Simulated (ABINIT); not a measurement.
CaC₂: effective mass calculation (part 1 of 2)

System: CaC₂ (3 atoms in the cell).
Method: Kohn-Sham DFT of a periodic cell, PBEsol, PseudoDojo NC SR PBEsol v0.4.1 standard, no spin polarisation (ABINIT 10.8.3).

The structure derives from a Materials Project entry.

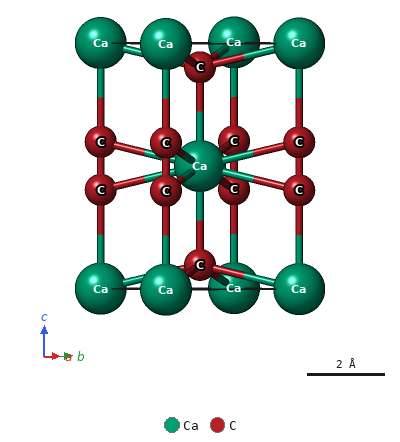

The structure as given in the input (ball-and-stick view of the cell 2 times as large as that of the calculation, set on its symmetry axes, seen at an oblique angle). An atom can appear more than once, as a periodic image.

### Key numbers

- outcome: converged
- space group (tolerance 0.01 Å): I4/mmm (139)
- electrons treated: 18
- free energy: −1378.0905 eV
- Fermi energy: 3.152 eV
- pressure: −1.39 GPa
- largest force (length of the vector): 0.756 eV/Å
- hardware: 1 thread of AMD EPYC (Zen 5), 16 GiB of memory available, shared host
- wall time: 39 s
- peak memory: 0.23 GiB

### Input
```
# Datasets
ndtset 3

# Pseudopotentials
pp_dirpath "./"
pseudos "Ca.upf, C.upf"

# Structure
acell 3*1.0 Angstrom
rprim
    -1.9342985994     1.9342985994     3.2021112425
     1.9342985994    -1.9342985994     3.2021112425
     1.9342985994     1.9342985994    -3.2021112425
ntypat 2
znucl 20 6
natom 3
typat 1 2 2
xred
            0.0            0.0            0.0
   0.4021072800   0.4021072800            0.0
   0.5978927200   0.5978927200            0.0

# Plane-wave basis
ecut 37.0

# Exchange and correlation
ixc -116133

# Bands and occupations
occopt 1

# SCF cycle
nstep 80
diemac 6.0

# Output
iomode 3
prteig 0
prtebands 0

# Dataset 1: ground state
kptopt1 1
ngkpt1 7 7 7
nshiftk1 1
shiftk1 0.0 0.0 0.0
nband1 9
tolvrs1 1.0e-14
prtden1 1
prtwf1 0

# Datasets 2 and 3: the band edges
kptopt2 0
nkpt2 2
kpt2
  1/2 1/2 1/2
  1/2 1/2 0.0
istwfk2 2*1
nband2 14
getden2 1
kptopt3 0
nkpt3 2
kpt3
  1/2 1/2 1/2
  1/2 1/2 0.0
istwfk3 2*1
nband3 14
getden3 1

# Dataset 2: bands at fixed density
iscf2 -2
nbdbuf2 2
tolwfr2 1.0e-20
nstep2 200

# Dataset 3: effective masses
iscf3 -3
getwfk3 2
rfelfd3 2
rfdir3 1 1 1
nqpt3 1
qpt3 0.0 0.0 0.0
tolwfr3 1.0e-20
nbdbuf3 2
nstep3 200
efmas3 1
efmas_bands3 9 9 10 10
efmas_calc_dirs3 1
efmas_n_dirs3 5
efmas_dirs3
  1 0 0
  0 1 0
  0 0 1
  1 1 0
  1 1 1
efmas_ntheta3 100
prtwf3 0
prtden3 0
prtpot3 0
```

Launched with:
```bash
abinit run.abi > log 2>&1
```

### What the program printed
```
.Version 10.8.3 of ABINIT
 DATASET    1 : space group I4/m m m (#139); Bravais tI (body-center tetrag.)
================================================================================
 Values of the parameters that define the memory need for DATASET  1.
     intxc =       0    ionmov =       0      iscf =       7    lmnmax =       6
     lnmax =       6     mgfft =      45  mpssoang =       3    mqgrid =    3001
     natom =       3  nloc_mem =       1    nspden =       1   nspinor =       1
    nsppol =       1      nsym =      16    n1xccc =    2501    ntypat =       2
    occopt =       1   xclevel =       2
       mpw =        3492          nfft =       91125          nkpt =          40
================================================================================
================================================================================

 DATASET    2 : space group I4/m m m (#139); Bravais tI (body-center tetrag.)
================================================================================
 Values of the parameters that define the memory need for DATASET  2.
     intxc =       0    ionmov =       0      iscf =      -2    lmnmax =       6
     lnmax =       6     mgfft =      45  mpssoang =       3    mqgrid =    3001
     natom =       3  nloc_mem =       1    nspden =       1   nspinor =       1
    nsppol =       1      nsym =      16    n1xccc =    2501    ntypat =       2
    occopt =       1   xclevel =       2
       mpw =        3490          nfft =       91125          nkpt =           2
================================================================================
================================================================================

 DATASET    3 : space group I4/m m m (#139); Bravais tI (body-center tetrag.)
================================================================================
 Values of the parameters that define the memory need for DATASET  3 (RF).
     intxc =       0      iscf =      -3    lmnmax =      18     lnmax =       6
     mgfft =      45  mpssoang =       3    mqgrid =    3001     natom =       3
  nloc_mem =       1    nspden =       1   nspinor =       1    nsppol =       1
      nsym =      16    n1xccc =    2501    ntypat =       2    occopt =       1
   xclevel =       2
      nfft =       91125          nkpt =           2
================================================================================
================================================================================

--------------------------------------------------------------------------------
------------- Echo of variables that govern the present computation ------------
--------------------------------------------------------------------------------
 -outvars: echo values of preprocessed input variables --------
            acell      1.8897261259E+00  1.8897261259E+00  1.8897261259E+00 Bohr
              amu      4.00780000E+01  1.20110000E+01
           diemac      6.00000000E+00
             ecut      3.70000000E+01 Hartree
           getden1          0
           getden2          1
           getden3          1
           getwfk1          0
           getwfk2          0
           getwfk3          2
             iscf1          7
             iscf2         -2
             iscf3         -3
              ixc     -116133
           jdtset        1    2    3
           kptopt1          1
           kptopt2          0
           kptopt3          0
         kptrlatt        7    0    0      0    7    0      0    0    7
          kptrlen1     5.11741244E+01
          kptrlen2     3.00000000E+01
          kptrlen3     3.00000000E+01
            natom           3
            nband1          9
            nband2         14
            nband3         14
           nbdbuf1          0
           nbdbuf2          2
           nbdbuf3          2
           ndtset           3
            ngfft          45      45      45
             nkpt1         40
             nkpt2          2
             nkpt3          2
             nqpt1          0
             nqpt2          0
             nqpt3          1
            nstep1         80
            nstep2        200
            nstep3        200
             nsym          16
           ntypat           2
        optdriver1          0
        optdriver2          0
        optdriver3          1
           prtden1          1
           prtden2          1
           prtden3          0
        prtebands           0
           prteig           0
            prtwf1          0
            prtwf2          1
            prtwf3          0
           rfelfd1          0
           rfelfd2          0
           rfelfd3          2
            rprim     -1.9342985994E+00  1.9342985994E+00  3.2021112425E+00
                       1.9342985994E+00 -1.9342985994E+00  3.2021112425E+00
                       1.9342985994E+00  1.9342985994E+00 -3.2021112425E+00
           shiftk1     0.00000000E+00  0.00000000E+00  0.00000000E+00
           shiftk2     5.00000000E-01  5.00000000E-01  5.00000000E-01
           shiftk3     5.00000000E-01  5.00000000E-01  5.00000000E-01
          spgroup         139
           tolvrs1     1.00000000E-14
           tolvrs2     0.00000000E+00
           tolvrs3     0.00000000E+00
           tolwfr1     0.00000000E+00
           tolwfr2     1.00000000E-20
           tolwfr3     1.00000000E-20
            typat      1  2  2
           useylm1          0
           useylm2          0
           useylm3          1
           xangst      0.0000000000E+00  0.0000000000E+00  0.0000000000E+00
                       2.0305534172E-17 -5.2580949945E-18  2.5751844840E+00
                       8.5309955201E-18  1.3843019540E-17  3.8290380010E+00
            xcart      0.0000000000E+00  0.0000000000E+00  0.0000000000E+00
                       3.8371898425E-17 -9.9363594836E-18  4.8663933984E+00
                       1.6121245114E-17  2.6159515687E-17  7.2358331477E+00
             xred      0.0000000000E+00  0.0000000000E+00  0.0000000000E+00
                       4.0210728000E-01  4.0210728000E-01  3.8896370968E-18
                       5.9789272000E-01  5.9789272000E-01  5.7834956473E-18
            znucl       20.00000    6.00000

================================================================================

 chkinp: Checking input parameters for consistency, jdtset=   1.

 chkinp: Checking input parameters for consistency, jdtset=   2.

 chkinp: Checking input parameters for consistency, jdtset=   3.

================================================================================
== DATASET  1 ==================================================================

--- !DatasetInfo
iteration_state: {dtset: 1, }
dimensions: {natom: 3, nkpt: 40, mband: 9, nsppol: 1, nspinor: 1, nspden: 1, mpw: 3492, }
cutoff_energies: {ecut:  37.0, pawecutdg:  -1.0, }
electrons: {nelect:   1.80000000E+01, charge:   0.00000000E+00, occopt:   1.00000000E+00, tsmear:   1.00000000E-02, }
meta: {optdriver: 0, ionmov: 0, optcell: 0, iscf: 7, paral_kgb: 0, }
...

 Real(R)+Recip(G) space primitive vectors, cartesian coordinates (Bohr,Bohr^-1):
 R(1)= -3.6552946  3.6552946  6.0511133  G(1)=  0.0000000  0.1367879  0.0826294
 R(2)=  3.6552946 -3.6552946  6.0511133  G(2)=  0.1367879  0.0000000  0.0826294
 R(3)=  3.6552946  3.6552946 -6.0511133  G(3)=  0.1367879  0.1367879  0.0000000
 Unit cell volume ucvol=  3.2340002E+02 bohr^3
 Angles (23,13,12)=  1.25317110E+02  1.25317110E+02  8.10134475E+01 degrees

 getcut: wavevector=  0.0000  0.0000  0.0000  ngfft=  45  45  45
         ecut(hartree)=     37.000   => boxcut(ratio)=   2.01976

--- Pseudopotential description ------------------------------------------------
- pspini: atom type   1  psp file is ./Ca.upf
  20.00000  10.00000  180301                  znucl, zion, pspdat
12 -116133 2 -1 1746                          pspcod,pspxc,lmax,lloc,mmax
     nproj     2     2     2

- pspini: atom type   2  psp file is ./C.upf
   6.00000   4.00000  180301                  znucl, zion, pspdat
12 -116133 1 -1 1248                          pspcod,pspxc,lmax,lloc,mmax
     nproj     2     2     0

   3.80865507E+02                                ecore*ucvol(ha*bohr**3)
--------------------------------------------------------------------------------

================================================================================

--- !BeginCycle
iteration_state: {dtset: 1, }
solver: {iscf: 7, nstep: 80, nline: 4, wfoptalg: 0, }
tolerances: {tolvrs: 1.00E-14, }
...

     iter   Etot(hartree)      deltaE(h)  residm     vres2
 ETOT  1  -50.495293511904    -5.050E+01 1.153E-01 8.762E+02
 ETOT  2  -50.605338181665    -1.100E-01 1.134E-03 3.146E+02
 ETOT  3  -50.643499225989    -3.816E-02 1.244E-03 1.051E+00
 ETOT  4  -50.643882746353    -3.835E-04 3.033E-05 3.428E-02
 ETOT  5  -50.643885651426    -2.905E-06 1.714E-06 3.418E-02
 ETOT  6  -50.643890415308    -4.764E-06 3.159E-07 1.272E-04
 ETOT  7  -50.643890461949    -4.664E-08 1.951E-08 8.141E-05
 ETOT  8  -50.643890469510    -7.562E-09 1.849E-09 5.337E-06
 ETOT  9  -50.643890470164    -6.536E-10 1.672E-10 6.740E-07
 ETOT 10  -50.643890470259    -9.499E-11 2.714E-11 3.091E-08
 ETOT 11  -50.643890470261    -2.309E-12 2.387E-12 2.604E-10
 ETOT 12  -50.643890470264    -2.800E-12 3.079E-13 3.671E-11
 ETOT 13  -50.643890470263     1.194E-12 2.985E-14 5.000E-12
 ETOT 14  -50.643890470264    -1.357E-12 3.862E-15 2.696E-14
 ETOT 15  -50.643890470265    -4.121E-13 4.167E-16 6.136E-15

 At SCF step   15       vres2   =  6.14E-15 < tolvrs=  1.00E-14 =>converged.

 Cartesian components of stress tensor (hartree/bohr^3)
  sigma(1 1)=  6.85081898E-05  sigma(3 2)=  0.00000000E+00
  sigma(2 2)=  6.85081898E-05  sigma(3 1)=  0.00000000E+00
  sigma(3 3)=  5.13820860E-06  sigma(2 1)=  0.00000000E+00

--- !ResultsGS
iteration_state: {dtset: 1, }
comment   : Summary of ground state results
lattice_vectors:
- [ -3.6552946,   3.6552946,   6.0511133, ]
- [  3.6552946,  -3.6552946,   6.0511133, ]
- [  3.6552946,   3.6552946,  -6.0511133, ]
lattice_lengths: [   7.95854,    7.95854,    7.95854, ]
lattice_angles: [125.317, 125.317,  81.013, ] # degrees, (23, 13, 12)
lattice_volume:   3.2340002E+02
convergence: {deltae: -4.121E-13, res2:  6.136E-15, residm:  4.167E-16, diffor: null, }
etotal    :  -5.06438905E+01
entropy   :   0.00000000E+00
fermie    :   1.15825068E-01
cartesian_stress_tensor: # hartree/bohr^3
- [  6.85081898E-05,   0.00000000E+00,   0.00000000E+00, ]
- [  0.00000000E+00,   6.85081898E-05,   0.00000000E+00, ]
- [  0.00000000E+00,   0.00000000E+00,   5.13820860E-06, ]
pressure_GPa:  -1.3941E+00
xred      :
- [  0.0000E+00,   0.0000E+00,   0.0000E+00, Ca]
- [  4.0211E-01,   4.0211E-01,   3.8896E-18,  C]
- [  5.9789E-01,   5.9789E-01,   5.7835E-18,  C]
cartesian_forces: # hartree/bohr
- [ -0.00000000E+00,  -0.00000000E+00,  -0.00000000E+00, ]
- [  2.16835261E-18,  -1.30109434E-18,  -1.47043779E-02, ]
- [ -2.16835261E-18,   1.30109434E-18,   1.47043779E-02, ]
force_length_stats: {min:   0.00000000E+00, max:   1.47043779E-02, mean:   9.80291861E-03, }
...

 Integrated electronic density in atomic spheres:
 ------------------------------------------------
 Atom  Sphere_radius  Integrated_density
    1        2.00000          7.57153140
    2        2.00000          4.22207633
    3        2.00000          4.22207633
================================================================================

 ----iterations are completed or convergence reached----

 Mean square residual over all n,k,spin=   41.437E-19; max=  41.672E-17
 reduced coordinates (array xred) for    3 atoms
       0.000000000000      0.000000000000      0.000000000000
       0.402107280000      0.402107280000      0.000000000000
       0.597892720000      0.597892720000      0.000000000000
 rms dE/dt=  7.2650E-02; max dE/dt=  8.8978E-02; dE/dt below (all hartree)
    1       0.000000000000      0.000000000000      0.000000000000
    2       0.088977856407      0.088977856407     -0.088977856407
    3      -0.088977856407     -0.088977856407      0.088977856407

 cartesian coordinates (angstrom) at end:
    1      0.00000000000000     0.00000000000000     0.00000000000000
    2      0.00000000000000    -0.00000000000000     2.57518448395819
    3      0.00000000000000     0.00000000000000     3.82903800104181

 cartesian forces (hartree/bohr) at end:
    1     -0.00000000000000    -0.00000000000000    -0.00000000000000
    2      0.00000000000000    -0.00000000000000    -0.01470437792061
    3     -0.00000000000000     0.00000000000000     0.01470437792061
 frms,max,avg= 6.9317102E-03 1.4704378E-02   0.000E+00  0.000E+00  0.000E+00 h/b

 cartesian forces (eV/Angstrom) at end:
    1     -0.00000000000000    -0.00000000000000    -0.00000000000000
    2      0.00000000000000    -0.00000000000000    -0.75612951414399
    3     -0.00000000000000     0.00000000000000     0.75612951414399
 frms,max,avg= 3.5644287E-01 7.5612951E-01   0.000E+00  0.000E+00  0.000E+00 e/A
 length scales=  1.889726125908  1.889726125908  1.889726125908 bohr
              =  1.000000000000  1.000000000000  1.000000000000 angstroms
 Fermi (or HOMO) energy (hartree) =   0.11583   Average Vxc (hartree)=  -0.35600
 Eigenvalues (hartree) for nkpt=  40  k points:
 kpt#   1, nband=  9, wtk=  0.00292, kpt=  0.0000  0.0000  0.0000 (reduced coord)
  -1.31068   -0.61560   -0.61560   -0.61132   -0.35808    0.01588    0.03419    0.07909
   0.07909
 prteigrs : prtvol=0 or 1, do not print more k-points.

--- !EnergyTerms
iteration_state     : {dtset: 1, }
comment             : Components of total free energy in Hartree
kinetic             :  2.11564299842226E+01
hartree             :  1.04886416904581E+01
xc                  : -1.14163134719892E+01
Ewald energy        : -3.46605594982875E+01
psp_core            :  1.17769165910007E+00
local_psp           : -4.02191397356674E+01
non_local_psp       :  2.82935890189886E+00
total_energy        : -5.06438904702645E+01
total_energy_eV     : -1.37809046458552E+03
band_energy         : -6.72253683474155E+00
...

 Cartesian components of stress tensor (hartree/bohr^3)
  sigma(1 1)=  6.85081898E-05  sigma(3 2)=  0.00000000E+00
  sigma(2 2)=  6.85081898E-05  sigma(3 1)=  0.00000000E+00
  sigma(3 3)=  5.13820860E-06  sigma(2 1)=  0.00000000E+00

-Cartesian components of stress tensor (GPa)         [Pressure= -1.3941E+00 GPa]
- sigma(1 1)=  2.01558053E+00  sigma(3 2)=  0.00000000E+00
- sigma(2 2)=  2.01558053E+00  sigma(3 1)=  0.00000000E+00
- sigma(3 3)=  1.51171316E-01  sigma(2 1)=  0.00000000E+00

================================================================================
== DATASET  2 ==================================================================
```
